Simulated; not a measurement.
# Cu₂O: electron bands by PBEsol, LDA and r²SCAN

Cuprite (Cu₂O) in the cubic space group Pn3̄m, with a = 4.260 Å. The same cell and path were run with PBEsol, LDA and r²SCAN. Each set has its zero at its own valence-band top.

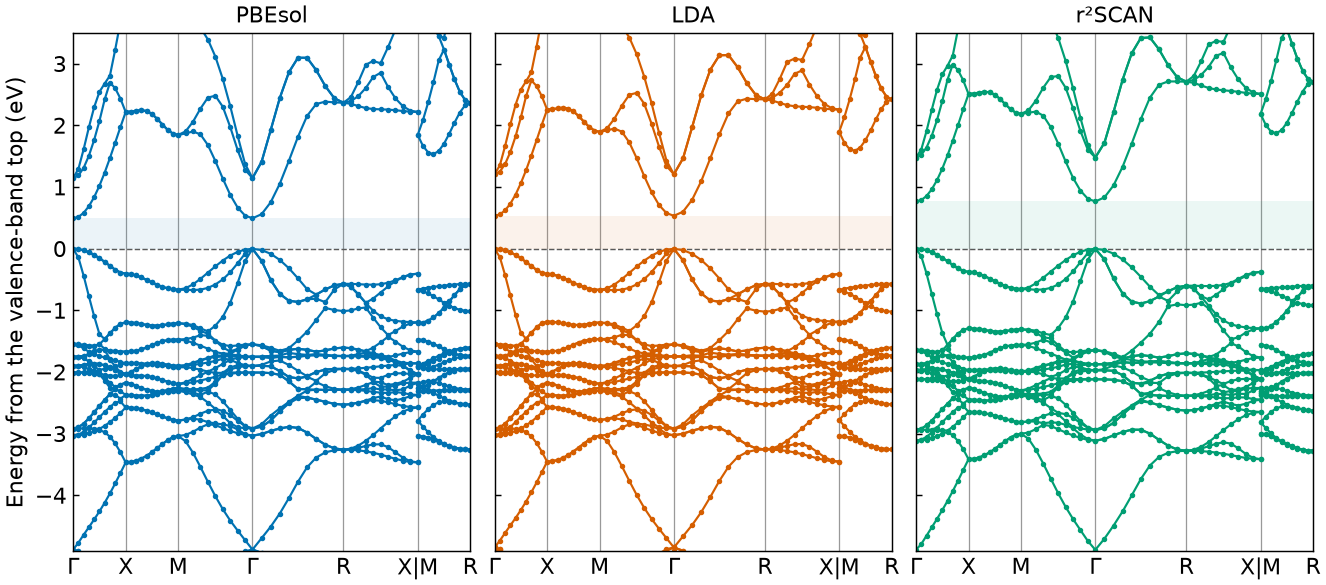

| functional | gap on the path (eV) | smallest vertical gap (eV) | valence top | conduction bottom |
| --- | --- | --- | --- | --- |
| PBEsol | 0.49 | 0.49 | Γ | Γ |
| LDA | 0.54 | 0.54 | Γ | Γ |
| r²SCAN | 0.77 | 0.77 | Γ | Γ |

r²SCAN gives the widest gap on this path, 0.77 eV, and PBEsol the narrowest, 0.49 eV: 0.28 eV apart. Both band edges stay at the same points.

Values given without a source come from calculations.

Wall times of the underlying runs (SCF, optical response and bands, Cu2O, 6 atoms, k-mesh 5×5×5, dense mesh 6×6×6), all on 4 threads of Arm Neoverse V2, shared host:

| level | cutoff | wall time |
| --- | --- | --- |
| PBEsol | 420 eV | 22 s |
| LDA | 420 eV | 23 s |
| r2SCAN | 500 eV | 32 s |
